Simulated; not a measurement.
# How fast states decay through Li2HN, part 2 of 2

Wanted: the complex bands of Li2HN across its gap.

PBE DFT, plane waves, PAW files (the session's first sound run).

So far, gap on the k-mesh (eV): step 2 (band edges) 2.50.

### 5. Complex bands, plane (110), k-mesh 12×12×12

Level of this step: PBE DFT, plane waves, PAW files; complex bands by layer matching along the plane's normal.

The same for the (110) plane, at (0, 0) and (0.5, 0), to see how the decay depends on direction.

input.yaml reads:

```yaml
crystal:
  lattice:
    - [3.6773007252, 0.0, 0.0]
    - [0.1469008769, 5.1461930278, 0.0]
    - [-1.7651999242, 2.5730965139, 1.8015508543]
  atoms:
    - { symbol: Li, position: [0.56442, 0.28221, 0.0] }
    - { symbol: Li, position: [0.494492, 0.747246, 0.0] }
    - { symbol: H, position: [0.177034, 0.088517, 0.0] }
    - { symbol: "N", position: [0.950052, 0.975026, 0.0] }
kpoints:
  mp_grid: { grid: [12, 12, 12] }
scf:
  occupations: { method: fixed }
hamiltonian:
  xc: pbe
output:
  eigenvalues: true
  transmission:
    leads: [[0, 0]]
    kpoints: [[0.0, 0.0], [0.5, 0.0]]
    e_range: [-1.0, 3.5]
    de: 0.08
```

Started as:

```console
dft run input.yaml --threads 2 --pin off --max-ram 4096MiB --backend cpu --events-out ev --progress --plain --runs-dir out
```

Numbers of over 12 decimals in the logs are rounded to 6 here.

What it wrote:

```text
[...]
Crystal: 4 atoms, lattice volume = 34.093 Å³
Basis set: ecut = 420 eV, 665 PW (Γ)
Bands: 10, of which v1, the nominal top of the filled ones, is band 6 counted from 1 (5 counted from 0)
Symmetry: 6 space group operations
[...]
k-points: 189 of 1728 (time reversal used)
[...]
SCF iter   1: F=—  HF=-810.896360 eV  |F-HF|=—  |Δ(HF+E_count)|=         —  Δρ=4.05e-3  dr2=3.12e-3  ethr=1.77e-3  ⟨swp⟩=3.7  Hψ=9693  notcnv=0  defer=367
[...]
SCF iter   6: F=-810.896203 eV  HF=-810.896203 eV  |F-HF|=2.85e-9  |Δ(HF+E_count)|=   6.42e-8  Δρ=3.22e-6  dr2=2.27e-9  ethr=6.04e-10  ⟨swp⟩=2.1  Hψ=7581  notcnv=0
SCF 1 converged in 6 iterations: F = -810.896203 eV  dr2 = 2.27e-9
[...]
transmission: 3 of 6 steps passed
transmission: 6 of 6 steps passed
SCF converged after 6 iterations
Free energy (F): -810.896203 eV
[...]
Internal energy: -810.896203 eV  (E = F + TS)
E sigma→0 (E₀):  -810.896203 eV
Fermi energy:    2.809589 eV
[...]
--- Band table (eV; the first three rows and the last of 189) ---
[...]
--- Transmission ---
  basis      : 169 plane waves across, 3 finite elements along
  points     : 2, as listed
[...]
crystal 0  : Li2H1N1, at the sites [0, 0], period 1.8016 Å: whole cells are its period
[...]
channels       : 0.000000e0 a spin
[...]
slowest decay  : 0.2622 /Å at (0.0000, 0.0000)
```

Elapsed: 32 s, on 2 threads of Arm Neoverse N1, shared host; peak memory 0.44 GiB.

This step gave:

```yaml
level_to_which_the_leads_are_filled: 1.253 eV from the Fermi level
decay_constant_at_the_filling_level_zone_centre: 0.2622 Å⁻¹
decay_constant_at_the_filling_level_slowest_listed_point: 0.2622 Å⁻¹
```

K parallel (0, 0); values up to 1.5 1/Å, a degenerate pair printed once or twice; energies at which all values exceed this have no row. The Im kz of the slowest decaying states by energy, zero at the highest filled level on the SCF mesh:

| energy (eV) | decay 1 (Å⁻¹) | decay 2 (Å⁻¹) | decay 3 (Å⁻¹) | decay 4 (Å⁻¹) |
| --- | --- | --- | --- | --- |
| -1.000 | 0.275 | 0.935 | 1.22 | 1.25 |
| -0.520 | 0.344 | 0.950 | 1.19 | 1.27 |
| -0.040 | 0.375 | 0.965 | 1.12 | 1.30 |
| 0.520 | 0.209 | 0.385 | 0.444 | 0.978 |
| 1.000 | 0.255 | 0.377 | 0.572 | 0.958 |
| 1.480 | 0.261 | 0.352 | 0.667 | 0.863 |
| 1.960 | 0.224 | 0.308 | 0.752 | 0.979 |
| 2.520 | 0.213 | 0.731 | 0.970 | 1.16 |
| 3.000 | 0.712 | 0.959 | 1.09 | 1.22 |

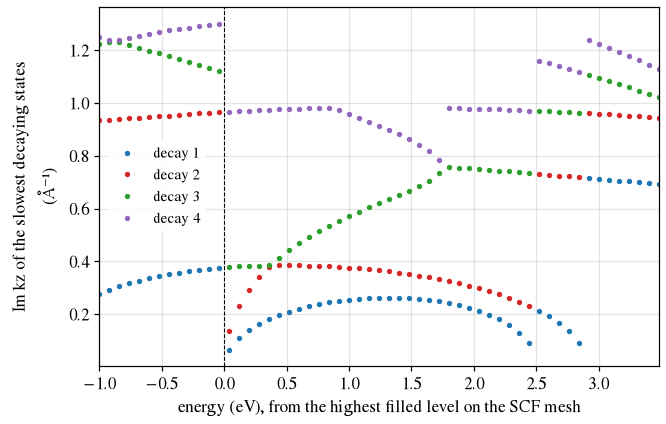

Im kz of the slowest decaying states, plotted against energy.

K parallel (0, 0). The Re kz of states that move upwards by energy, zero at the highest filled level on the SCF mesh:

| energy (eV) | channel 1 (Å⁻¹) | channel 2 (Å⁻¹) |
| --- | --- | --- |
| -1.00 | -0.927 | -0.398 |
| -0.76 | -0.737 | -0.330 |
| -0.44 | -0.506 | -0.235 |
| -0.20 | -0.319 | -0.151 |
| -0.04 | -0.136 | -0.0642 |
| 0.04 | - | - |
| 0.28 | - | - |
| 0.60 | - | - |
| 0.84 | - | - |
| 1.08 | - | - |
| 1.40 | - | - |
| 1.64 | - | - |
| 1.88 | - | - |
| 2.20 | - | - |
| 2.44 | - | - |
| 2.68 | 0.156 | - |
| 2.92 | -1.70 | 0.253 |
| 3.24 | -1.52 | 0.360 |
| 3.48 | -1.45 | 0.433 |

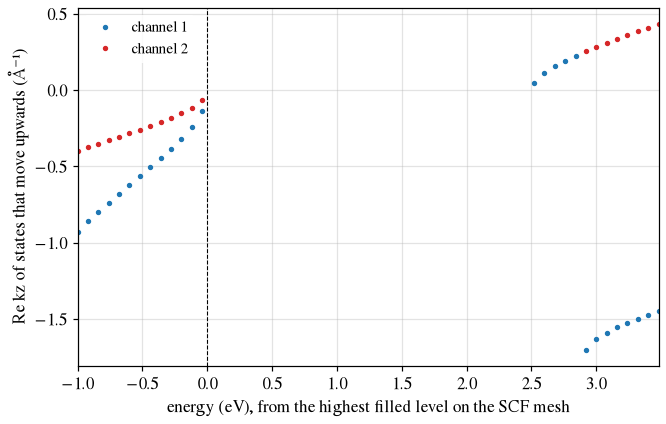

Re kz of states that move upwards, plotted against energy.

K parallel (0.5, 0); values up to 1.5 1/Å, a degenerate pair printed once or twice; energies at which all values exceed this have no row. Table of Im kz of the slowest decaying states by energy, zero at the highest filled level on the SCF mesh:

| energy (eV) | decay 1 (Å⁻¹) | decay 2 (Å⁻¹) | decay 3 (Å⁻¹) | decay 4 (Å⁻¹) |
| --- | --- | --- | --- | --- |
| -1.0000 | 0.556 | 0.769 | - | - |
| -0.7600 | 0.571 | 0.858 | - | - |
| -0.5200 | 0.575 | 0.923 | - | - |
| -0.2800 | 0.223 | 0.572 | 0.974 | - |
| -0.0400 | 0.304 | 0.565 | 1.02 | - |
| 0.2800 | 0.371 | 0.551 | 0.551 | 1.07 |
| 0.5200 | 0.406 | 0.536 | 1.10 | - |
| 0.7600 | 0.433 | 0.518 | 1.13 | - |
| 1.0000 | 0.454 | 0.497 | 1.17 | 1.47 |
| 1.2400 | 0.470 | 0.473 | 1.21 | 1.42 |
| 1.4800 | 0.445 | 0.483 | 1.31 | - |
| 1.7200 | 0.413 | 0.493 | 1.30 | - |
| 1.9600 | 0.375 | 0.500 | 1.29 | - |
| 2.2800 | 0.312 | 0.506 | 1.28 | - |
| 2.5200 | 0.249 | 0.508 | 1.27 | - |
| 2.7600 | 0.156 | 0.509 | 1.26 | - |
| 3.0000 | 0.507 | 1.25 | - | - |
| 3.2400 | 0.505 | 1.24 | - | - |

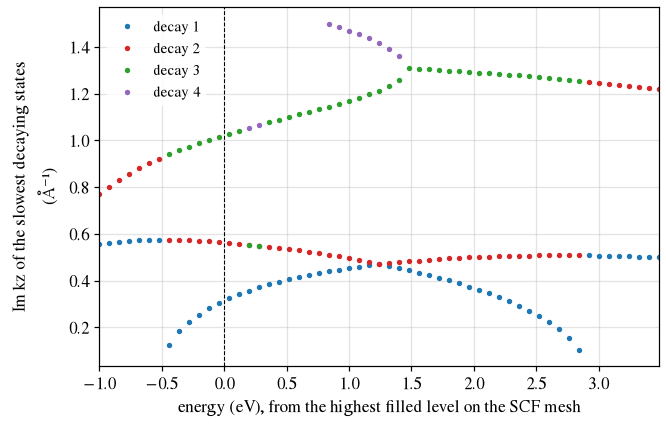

Im kz of the slowest decaying states, plotted against energy.

At the listed wavevectors the last open channel is at -0.04 eV and the next at +2.52 eV on the grid. At +1.24 eV, the grid energy nearest the filling level (the middle of the gap on the SCF mesh), the slowest state at the listed wavevectors decays with κ = 0.262 Å⁻¹, its amplitude falling by e over 3.8 Å; the first such run, plane (101), gave 0.264 Å⁻¹.

### 6. A repeat with changed settings: hamiltonian.xc = "rpbe"

This step: PBE DFT, plane waves, PAW files; complex bands by layer matching along the plane's normal; changed: hamiltonian.xc = "rpbe".

This run repeats an earlier one, its twin (the complex run, plane (101)), with one setting changed (hamiltonian.xc; files written aside). It is meant to test how much rests on the functional. Where the input is shown as a difference, that is against the step before, not the twin.

input.yaml, the sections that differ from step 5:

```yaml
crystal:
  lattice:
    - [3.6773007252, 0.0, 0.0]
    - [1.7651999242, 3.1410843908, 0.0]
    - [0.0, 2.0665382249, 2.9515693601]
  atoms:
    - { symbol: Li, position: [0.84663, 0.43558, 0.28221] }
    - { symbol: Li, position: [0.241738, 0.505508, 0.747246] }
    - { symbol: H, position: [0.265551, 0.822966, 0.088517] }
    - { symbol: "N", position: [0.925078, 0.049948, 0.975026] }
kpoints:
  mp_grid: { grid: [9, 9, 9] }
hamiltonian:
  xc: rpbe
# scf, output: as in step 5
```

What it wrote:

```text
[...]
Crystal: 4 atoms, lattice volume = 34.093 Å³
Basis set: ecut = 420 eV, 665 PW (Γ)
Bands: 10, of which v1, the nominal top of the filled ones, is band 6 counted from 1 (5 counted from 0)
Symmetry: 6 space group operations
[...]
k-points: 85 of 729 (time reversal used)
[...]
SCF iter   1: F=—  HF=-813.901107 eV  |F-HF|=—  |Δ(HF+E_count)|=         —  Δρ=5.33e-3  dr2=6.97e-3  ethr=1.77e-3  ⟨swp⟩=3.7  Hψ=4355  notcnv=0  defer=164
[...]
SCF iter   6: F=-813.899405 eV  HF=-813.899405 eV  |F-HF|=1.37e-8  |Δ(HF+E_count)|=   3.10e-7  Δρ=4.66e-6  dr2=4.48e-9  ethr=8.06e-10  ⟨swp⟩=2.9  Hψ=3614  notcnv=0
SCF 1 converged in 6 iterations: F = -813.899405 eV  dr2 = 4.48e-9
[...]
transmission: 4 of 8 steps passed
transmission: 8 of 8 steps passed
SCF converged after 6 iterations
Free energy (F): -813.899405 eV
[...]
Internal energy: -813.899405 eV  (E = F + TS)
E sigma→0 (E₀):  -813.899405 eV
Fermi energy:    2.957619 eV
[...]
--- Band table (eV; the first three rows and the last of 85) ---
[...]
--- Transmission ---
  basis      : 105 plane waves across, 4 finite elements along
  points     : 2, as listed
[...]
crystal 0  : N1H1Li2, at the sites [0, 0], period 2.9516 Å: whole cells are its period
[...]
channels       : 0.000000e0 a spin
[...]
slowest decay  : 0.2710 /Å at (0.0000, 0.0000)
```

Wall time 11 s (2 threads); peak memory 0.36 GiB.

This step gave:

- free energy: -813.8994 eV
- Fermi energy: 2.958 eV
- gap on the k-mesh: 2.598 eV
- level to which the leads are filled: 1.299 eV from the Fermi level
- decay constant at the filling level, zone centre: 0.2710 Å⁻¹
- decay constant at the filling level, slowest listed point: 0.271 Å⁻¹

K parallel (0, 0); values up to 1.5 1/Å, a degenerate pair printed once or twice; energies at which all values exceed this have no row. Table of Im kz of the slowest decaying states by energy, zero at the highest filled level on the SCF mesh:

| energy (eV) | decay 1 (Å⁻¹) | decay 2 (Å⁻¹) | decay 3 (Å⁻¹) | decay 4 (Å⁻¹) |
| --- | --- | --- | --- | --- |
| -1.0000 | 0.654 | 0.909 | 1.26 | 1.36 |
| -0.7600 | 0.480 | 0.926 | 1.23 | 1.34 |
| -0.5200 | 0.0689 | 0.940 | 1.20 | 1.33 |
| -0.2800 | 0.955 | 1.16 | 1.31 | 1.36 |
| -0.0400 | 0.970 | 1.12 | 1.29 | 1.35 |
| 0.2800 | 0.166 | 0.417 | 1.02 | 1.04 |
| 0.5200 | 0.214 | 0.528 | 1.02 | 1.25 |
| 0.7600 | 0.243 | 0.599 | 0.999 | 1.23 |
| 1.0000 | 0.261 | 0.649 | 0.983 | 1.21 |
| 1.2400 | 0.270 | 0.686 | 0.965 | 1.20 |
| 1.4800 | 0.270 | 0.713 | 0.947 | 1.18 |
| 1.7200 | 0.260 | 0.734 | 0.928 | 1.15 |
| 1.9600 | 0.240 | 0.750 | 0.909 | 1.13 |
| 2.2800 | 0.186 | 0.764 | 0.883 | 1.10 |
| 2.5200 | 0.0978 | 0.771 | 0.862 | 1.08 |
| 2.7600 | 0.775 | 0.842 | 1.06 | 1.16 |
| 3.0000 | 0.777 | 0.821 | 1.03 | 1.14 |
| 3.2400 | 0.776 | 0.801 | 1.01 | 1.12 |

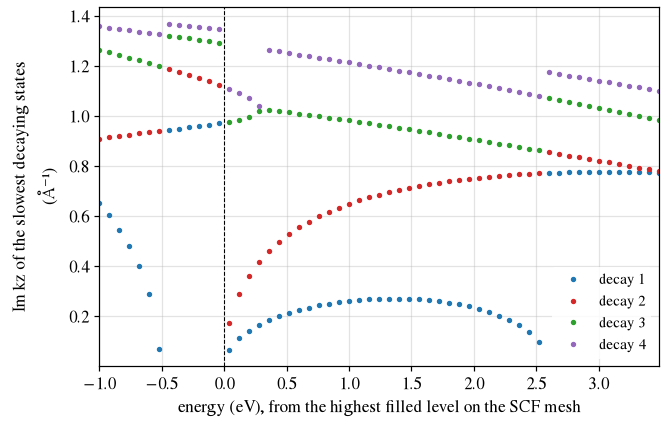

Im kz of the slowest decaying states against energy.

K parallel (0.5, 0); values up to 1.5 1/Å, a degenerate pair printed once or twice; energies at which all values exceed this have no row. Im kz of the slowest decaying states against energy, zero at the highest filled level on the SCF mesh:

| energy (eV) | decay 1 (Å⁻¹) | decay 2 (Å⁻¹) | decay 3 (Å⁻¹) | decay 4 (Å⁻¹) |
| --- | --- | --- | --- | --- |
| -1.000 | 0.546 | - | - | - |
| -0.520 | 0.542 | 1.49 | - | - |
| -0.040 | 0.311 | 0.351 | 0.527 | 1.48 |
| 0.520 | 0.448 | 0.500 | 0.500 | 1.47 |
| 1.000 | 0.466 | 0.513 | 0.569 | 1.49 |
| 1.480 | 0.422 | 0.555 | 0.612 | 1.46 |
| 1.960 | 0.364 | 0.581 | 0.640 | 1.43 |
| 2.520 | 0.262 | 0.598 | 0.658 | 1.39 |
| 3.000 | 0.0699 | 0.602 | 0.665 | 1.35 |

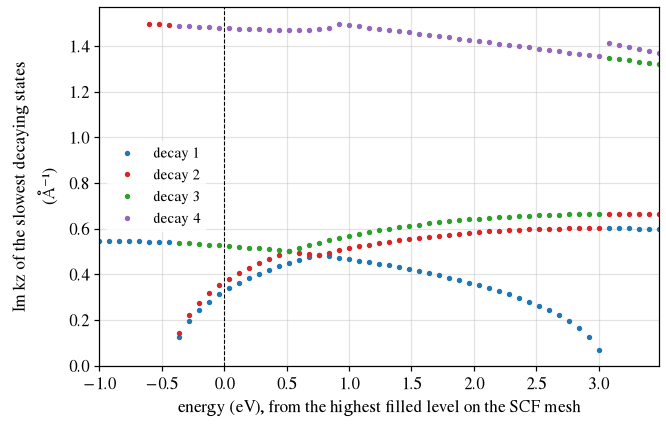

Im kz of the slowest decaying states against energy.

The least decay constant is 0.271 Å⁻¹ against 0.264 Å⁻¹ in the twin: a change of +3 %.

### 7. Summary of results

| Property | Result |
| --- | --- |
| band gap | 2.50 eV |
| least decay constant at mid-gap, normal to (101) | 0.264 Å⁻¹ |
| least decay constant at mid-gap, normal to (110) | 0.262 Å⁻¹ |
| least decay constant on a mesh, normal to (101) | 0.264 Å⁻¹ |

**Reading.** With PBE, the slowest decay at the wavevectors tried is κ = 0.262 Å⁻¹, normal to (110). Through such a film the transmission near mid-gap falls as exp(−2κd), a factor of ten every 4.4 Å. The directions tried decay at nearly the same rate. A free electron under a barrier of half the gap would need a mass of 0.21 mₑ to decay at this rate. A semilocal functional narrows gaps, so real decay constants are likely larger.

[Logs are printed without paths, hosts, clocks, repeated set-up lines and the standing remarks that a program may print on its own settings, such as how far it seeks lower states.]

[Hosts, paths, dates, database ids (printed as entryN), source tags and the programs' standing remarks are cut or masked in the printed files.]
